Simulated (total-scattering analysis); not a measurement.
# Cooling Fe₃₂Ni₁₀Cr₅₈: from the melt to an amorphous solid

The plot shows three simulated samples of Fe₃₂Ni₁₀Cr₅₈ that differ in temperature. The method: classical molecular dynamics, 2NN MEAM potential (Wang, Kwon, Kim and Lee, npj Comput. Mater. 9, 60 (2023)). Each curve is an average over some 8 ps. The melt was made from a random start and cooled at 100 K/ps.

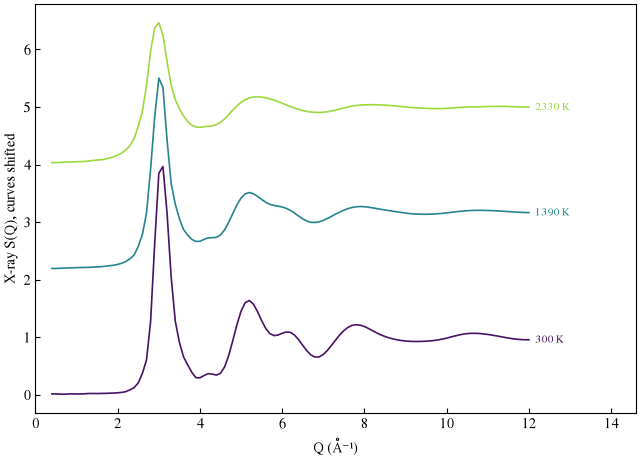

| temperature (K) | density (g/cm³) | highest peak of S(Q) (Å⁻¹) | S there |
| --- | --- | --- | --- |
| 300 | 7.26 | 3.06 | 4.06 |
| 1390 | 6.90 | 3.04 | 3.39 |
| 2330 | 6.46 | 2.98 | 2.48 |

On cooling from 2330 to 300 K the highest peak of S(Q) grows from 2.48 to 4.06: the colder the sample, the sharper its local order. The hottest sample is 11.1 % less dense than the coldest. At 300 K the atoms hardly diffuse any more, yet the curve still looks like a liquid's: broad waves and no sharp lines. That is what marks an amorphous solid. So fast a quench leaves no time for crystals; at ordinary rates they may well form.

The run (LAMMPS, dynamics of 37778 steps in all, Cr233Fe126Ni41, 400 atoms) took 4.1 min on 1 thread of Arm Neoverse V1, shared host.
